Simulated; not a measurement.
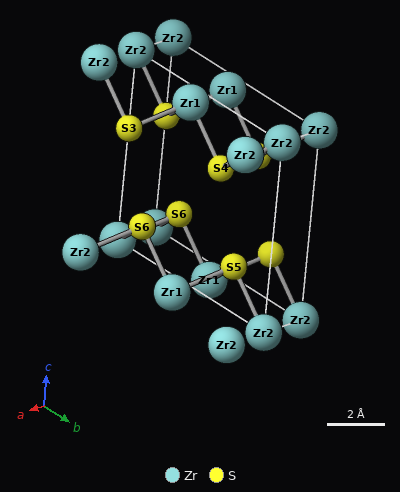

**Figure 1.** The input geometry (ball-and-stick view of the cell of the calculation, repeated 2 × 1 × 1, seen slightly off an axis; atoms are numbered from 1 in the order of the input). Near neighbours in the crystal (not all of them lie inside the picture): Zr has 6 S at 2.56 Å; S has 3 Zr at 2.56 Å.

Run report: ZrS$_{2}$, single-point calculation

The run: single-point calculation of ZrS$_{2}$ (P-3m1, 6 atoms in the cell). Method and program: DFT PBE+D3(BJ), scalar-relativistic, plane waves, PAW, PAW set soft_1, no spin polarisation.

The structure derives from an entry of the Crystallography Open Database. Figures and captions count atoms from 1; the log counts them from 0 in places.

Input:
```yaml
crystal:
  lattice:
    - [-3.6357706482, 0.0, 0.0]
    - [0.0, 6.2973394873, 0.0]
    - [1.8178853241, -3.1486697437, -5.7218809119]
  atoms:
    - { symbol: Zr, position: [0.5, 0.5, 0.0] }
    - { symbol: Zr, position: [0.0, 0.0, 0.0] }
    - { symbol: S, position: [0.8723839592, 0.2057172926, 0.7447679185] }
    - { symbol: S, position: [0.3723839592, 0.7057172926, 0.7447679185] }
    - { symbol: S, position: [0.1276160408, 0.7942827074, 0.2552320815] }
    - { symbol: S, position: [0.6276160408, 0.2942827074, 0.2552320815] }
basis:
  ecutwfc: 420
kpoints:
  mp_grid: { grid: [8, 8, 8] }
hamiltonian:
  xc: pbe
  pseudopotentials: { kind: paw, paw: { folder: soft_1 } }
  dispersion: d3bj
scf:
  occupations: { method: gaussian, width: 0.05 }
output:
  forces: true
  stress: true
  eigenvalues: true
  write_density: true
  write_potential: true
  elf: true
  volumetric_format: npy
```

Hardware: 2 threads of Arm Neoverse N1, 98 GiB of memory available, shared host.

Launch command:
```bash
dft run input.yaml --threads 2 --pin off --max-ram 4096MiB --backend cpu --events-out ev --progress --plain --runs-dir out
```

The program's output:
```
Engine: dft, aarch64-unknown-linux-gnu
Pseudopotentials: kind: paw
Pseudopotential: Zr, paw, valence charge 12, recommended cutoff 420 eV (normal), [file]
Pseudopotential: S, paw, valence charge 6, recommended cutoff 420 eV (normal), [file]
Functional definition: PBE
  parameter kappa = 0.804
  parameter beta = 0.06672455060314922
  exchange = pbe_x(kappa = kappa, mu = beta*pi^2/3)
  correlation = pbe_c(beta = beta)
Crystal: 6 atoms, lattice volume = 131.006 Å³
Basis set: ecut = 420 eV, 2531 PW (Γ), exchange–correlation on 50×90×96 points (8 copies of the dense FFT grid, shifted against one another)
Bands: 30, of which v1, the nominal top of the filled ones, is band 24 counted from 1 (23 counted from 0)
Symmetry: 8 space group operations
Space group: P-3m1 (ITA 164), of the structure as read, at distance tolerance 5.1e-5 Å
k-points: 150 of 512
Non-local potential: Zr, projectors of the file, l = 0: 3, l = 1: 2, l = 2: 2, l = 3: 1
Non-local potential: S, projectors of the file, l = 0: 2, l = 1: 2, l = 2: 1
PAW form: soft (Blöchl's): semilocal exchange-correlation on the pseudo side does not see the compensation charge
PAW one-centre angular grid: Zr, 590 points (default); XC on 64 Gauss nodes
PAW one-centre angular grid: S, 110 points (default); XC on 64 Gauss nodes
Initial density: superposition of atomic densities (chi_scale 0.1, normalization cell, long waves kept (reshape's long-wave potential 0.05 eV rms))
Initial wavefunctions: pseudopotential atomic-orbital guess
Functional: x = pbe(κ = 0.804, μ = 0.2195149727645171), c = pbe(β = 0.06672455060314922)
SCF iter   1: F=—  HF=-11989.756279 eV  |F-HF|=—  |Δ(HF+E_count)|=         —  Δρ=5.01e-2  dr2=1.13e1  ethr=3.10e-3  ⟨swp⟩=7.0  Hψ=22978  notcnv=0
preconditioner: auto → Resta (q_TF=auto, 2.308 Å⁻¹)  ε∞=8.3  [insulator: Δε(μ)=0.328 eV  Ē_g=6.797 eV  σ=0.050 eV  W_gap=1.00  n_scr=34 (ndim 8)  ℏωp=18.4 eV  f_vac=0.000  D(μ)=0.00/eV (n_scr^D=0)  ε∞_Penn≈8.3]
SCF iter   2: F=—  HF=-11987.793029 eV  |F-HF|=—  |Δ(HF+E_count)|=    1.96e0  Δρ=2.26e-2  dr2=1.63e0  ethr=3.10e-3  ⟨swp⟩=3.0  Hψ=8692  notcnv=0  defer=246
SCF iter   3: F=—  HF=-11987.413031 eV  |F-HF|=—  |Δ(HF+E_count)|=   3.80e-1  Δρ=9.01e-3  dr2=2.52e-1  ethr=3.10e-3  ⟨swp⟩=2.0  Hψ=6696  notcnv=0  defer=246
SCF iter   4: F=—  HF=-11987.379178 eV  |F-HF|=—  |Δ(HF+E_count)|=   3.39e-2  Δρ=3.19e-3  dr2=1.75e-2  ethr=5.25e-4  ⟨swp⟩=2.3  Hψ=6716  notcnv=0  defer=246
SCF iter   5: F=—  HF=-11987.384980 eV  |F-HF|=—  |Δ(HF+E_count)|=   5.80e-3  Δρ=6.56e-4  dr2=1.05e-3  ethr=3.66e-5  ⟨swp⟩=2.0  Hψ=6209  notcnv=0  defer=246
SCF iter   6: F=—  HF=-11987.386196 eV  |F-HF|=—  |Δ(HF+E_count)|=   1.22e-3  Δρ=1.53e-4  dr2=3.42e-5  ethr=2.18e-6  ⟨swp⟩=2.0  Hψ=6653  notcnv=0  defer=246
SCF iter   7: F=—  HF=-11987.386255 eV  |F-HF|=—  |Δ(HF+E_count)|=   5.94e-5  Δρ=3.48e-5  dr2=1.97e-6  ethr=7.13e-8  ⟨swp⟩=2.0  Hψ=6875  notcnv=0  defer=246
SCF iter   8: F=—  HF=-11987.386260 eV  |F-HF|=—  |Δ(HF+E_count)|=   4.49e-6  Δρ=9.85e-6  dr2=1.78e-7  ethr=4.11e-9  ⟨swp⟩=2.0  Hψ=6662  notcnv=0  defer=246
SCF iter   9: F=-11987.386260 eV  HF=-11987.386260 eV  |F-HF|=5.73e-9  |Δ(HF+E_count)|=   2.23e-7  Δρ=1.72e-6  dr2=4.51e-9  ethr=2.08e-10  ⟨swp⟩=17.9  Hψ=37024  notcnv=0
SCF 1 converged in 9 iterations: F = -11987.386260 eV  dr2 = 4.51e-9
  greatest PAW one-centre occupation: 0.997 electrons in one spin orbital (limit 2), on the Zr atom at site 1 (counted from 0), in its partial waves of l = 0
SCF converged after 9 iterations
Free energy (F): -11987.386260 eV
Harris-Foulkes:  -11987.386260 eV  (|F-HF|=5.73e-9)
Internal energy: -11987.386260 eV  (E = F + TS)
E sigma→0 (E₀):  -11987.386260 eV
Fermi energy:    8.104681 eV
--- Per-component energies (eV) ---
  E_band       = -305.634160
  E_kinetic    = 1055.579289
  E_local      = -2423.115875  (includes V_loc(G=0)·N_el)
  E_nonlocal   = 283.450585
  E_hartree    = 851.793776
  E_xc         = -667.281788
  E_vxc        = -699.166576  (∫ρ·V_xc dr)
  E_paw        = -8360.858237  (= ΣΔE_a)
  E_vpaw       = -225.969403  (= ΣTr[D̂ρ^β])
  E_aug_tail   = -0.000048  (compensation charges beyond the density's cutoff)
  E_ewald      = -2724.775236
  E_disp       = -2.178726  (pairwise vdW)
  E_smearing   = -0.000000  (= −TS)
  E_closure    = 0.000000  (closes the sum)
  Σ components = -11987.386260   (vs F -11987.386260, Δ=0.00e0)
--- Forces (eV/Å), atoms counted from 1 ---
  atom   1  Zr     0.00000000     0.00000000    -0.00000000
  atom   2  Zr     0.00000000     0.00000000    -0.00000000
  atom   3  S      0.00000000    -0.00011061    -0.00218606
  atom   4  S      0.00000000    -0.00011061    -0.00218606
  atom   5  S     -0.00000000     0.00011061     0.00218606
  atom   6  S     -0.00000000     0.00011061     0.00218606
  max |Σ_I F_I| component: 5.62e-30 eV/Å
--- Stress (GPa, compression-positive) ---
       -0.016911      -0.000000      -0.000000
       -0.000000      -0.058314      -0.000782
       -0.000000      -0.000782      -0.031829
  P = ⅓ Tr σ = -0.0357 GPa (-0.357 kbar)
--- Band table (eV; the first three rows and the last of 150) ---
  k-point 0: bands = ["-41.3366", "-41.3151", "-19.5344", "-19.4105", "-19.3457", "-19.3100", "-19.2478", "-19.2476", "-5.2438", "-4.2642", "-3.6164", "-3.5620", "2.9749", "2.9868", "4.1944", "4.8011", "4.8011", "4.9006", "5.2612", "6.7010", "6.9160", "7.5336", "7.5337", "7.7761", "8.4373", "9.1864", "9.1866", "9.8914", "10.9516", "11.2913"]
  k-point 1: bands = ["-41.3366", "-41.3151", "-19.5345", "-19.4107", "-19.3456", "-19.3100", "-19.2478", "-19.2476", "-5.2045", "-4.2491", "-3.6839", "-3.5830", "3.0143", "3.1090", "4.2318", "4.8095", "4.8096", "4.9281", "5.2719", "6.6482", "6.7314", "7.4706", "7.5028", "7.5028", "8.4906", "9.1790", "9.1792", "10.0051", "10.9542", "11.2931"]
  k-point 2: bands = ["-41.3366", "-41.3151", "-19.5345", "-19.4110", "-19.3454", "-19.3100", "-19.2478", "-19.2476", "-5.0946", "-4.2083", "-3.8596", "-3.6376", "3.0719", "3.4813", "4.3707", "4.8305", "4.8306", "5.0009", "5.2911", "6.2974", "6.5164", "6.7901", "7.4297", "7.4297", "8.5759", "9.1608", "9.1611", "10.1741", "10.9595", "11.2968"]
  k-point 149: bands = ["-41.3151", "-41.3151", "-19.5343", "-19.5343", "-19.3455", "-19.3455", "-19.3102", "-19.3102", "-4.2083", "-4.2083", "-3.6376", "-3.6376", "3.0719", "3.0719", "4.3706", "4.3706", "5.0009", "5.0009", "5.2911", "5.2911", "6.2975", "6.2975", "6.5163", "6.5163", "8.5759", "8.5759", "10.9594", "10.9594", "11.2970", "11.2970"]
```

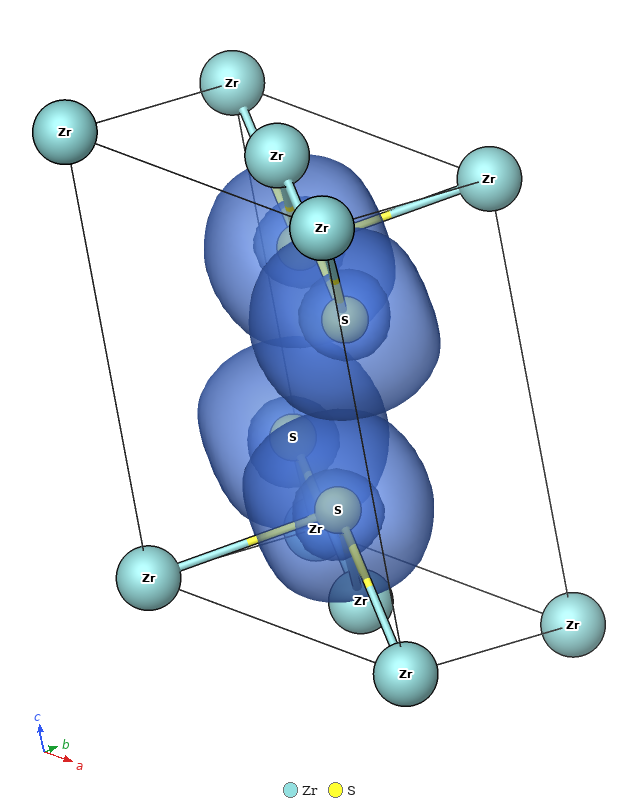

**Figure 2.** Isosurface of the ELF at 0.7 (blue), seen slightly off an axis. Core shells and regions of very low density are left out. Sticks mark near contacts. The outline is the calculation cell. Profiles from the grid: Zr–S (2.56 Å): the ELF is about 0.40 at the midpoint. Core electrons are frozen (PAW), so the fields are smoothed inside the atomic spheres.

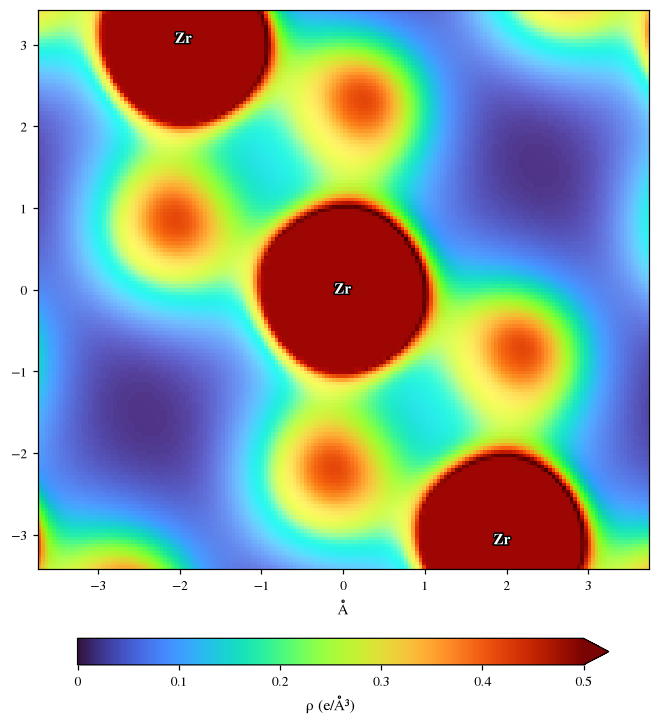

**Figure 3.** Valence electron density on the (11̄0) plane of the calculation cell. Away from the nuclei the density in this plane falls to 0.01 e/Å³ at its lowest.

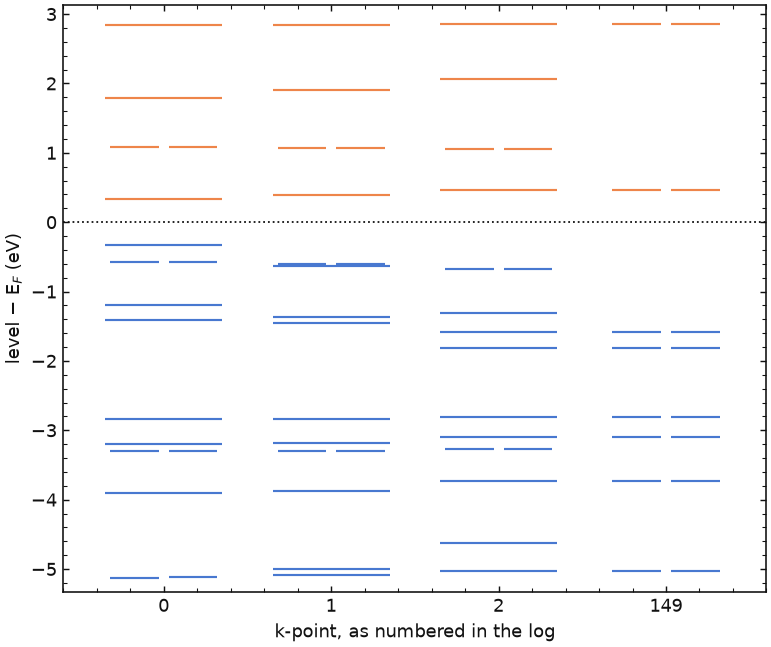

**Figure 4.** Kohn–Sham levels near the Fermi level (dotted) at the few k-points that the log prints; levels within 0.02 eV of each other stand side by side. Among these points the highest filled and lowest empty levels are 0.66 eV apart, which is the gap on the mesh.

Results in brief:

```tsv
quantity	value
outcome	converged
space group (tolerance 0.01 Å)	P-3m1 (164)
electrons treated	48
free energy	−11987.3863 eV
Fermi energy	8.105 eV
gap on the k-point mesh	0.66 eV
pressure	−0.04 GPa
largest force (length of the vector)	0.002 eV/Å
wall time	42 s (CPU time 83 s)
peak memory	0.65 GiB
```
